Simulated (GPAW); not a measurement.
# CaO and CaSe: how the bands change down the column

CaO and CaSe in one structure type (Fm3̄m), both computed with PBE in GPAW. They differ in one element alone, O and Se, which stand in one column of the periodic table. Each panel has its zero at its own valence-band top.

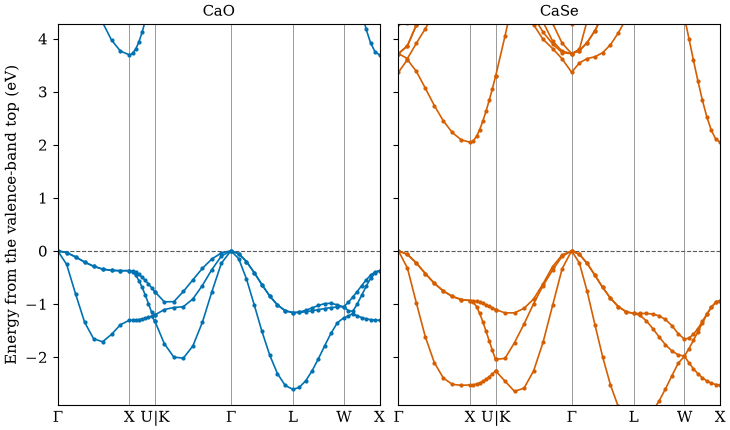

| compound | a (Å) | gap on the path (eV) | kind | valence top | conduction bottom |
| --- | --- | --- | --- | --- | --- |
| CaO | 4.81 | 3.69 | indirect | Γ | X |
| CaSe | 5.91 | 2.05 | indirect | Γ | X |

From CaO to CaSe the gap falls, from 3.69 to 2.05 eV. Both gaps are indirect on this path. Spin–orbit coupling is left out, which matters most for the heaviest of them.

Measured cost of this study's runs, whether or not they are used above (GPAW, PBE, 2 atoms), on shared hosts:

| run | formula | k-mesh | cutoff | hardware | wall time |
| --- | --- | --- | --- | --- | --- |
| SCF | CaO | 8×8×8 | 600 eV | 4 MPI ranks of Intel Xeon 6975P-C (Granite Rapids) | 4.5 s |
| bands | CaO | – | 600 eV | 4 MPI ranks of Intel Xeon 6975P-C (Granite Rapids) | 4.6 s |
| SCF | CaSe | 8×8×8 | 450 eV | 4 MPI ranks of Arm Neoverse V1 | 6.7 s |
| bands | CaSe | – | 450 eV | 4 MPI ranks of Arm Neoverse V1 | 7.1 s |

Each time is that of one step. Some steps read the files of earlier runs, which need not all be listed here.
